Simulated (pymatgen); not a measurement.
# Li₃Hg with part of its Li replaced by Cs

Li₃Hg, tetragonal, space group I4/mmm (No. 139), with a = 4.205 Å and c = 7.682 Å (computed by DFT). Kinematic patterns for Ag Kα radiation (0.5609 Å), with 10 %, 40 % and 50 % of the Li atoms replaced at random by Cs. Each pattern is scaled to its strongest line.

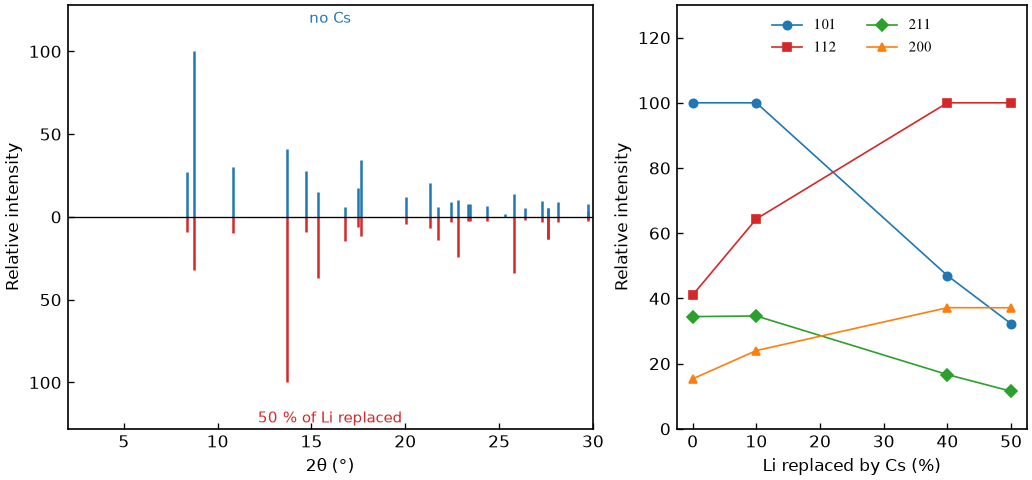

(101) at 8.72° changes most, from 100 % of the strongest line to 32 %. Cs has 55 electrons, Li 3, so the site scatters X-rays more strongly, and lines in which it adds to or cancels the other atoms grow or fade. The cell was kept fixed, so the lines stay where they are; in a real solid solution the lattice constants would change too and shift them. The structure is taken as given: this run doesn't tell whether it is the form that the compound takes at room conditions.

Wall times of the underlying runs (pymatgen, X-ray powder pattern, Li3Hg): 4 runs, 1.5 to 1.6 s each, on 1 thread of Arm Neoverse V1, shared host.
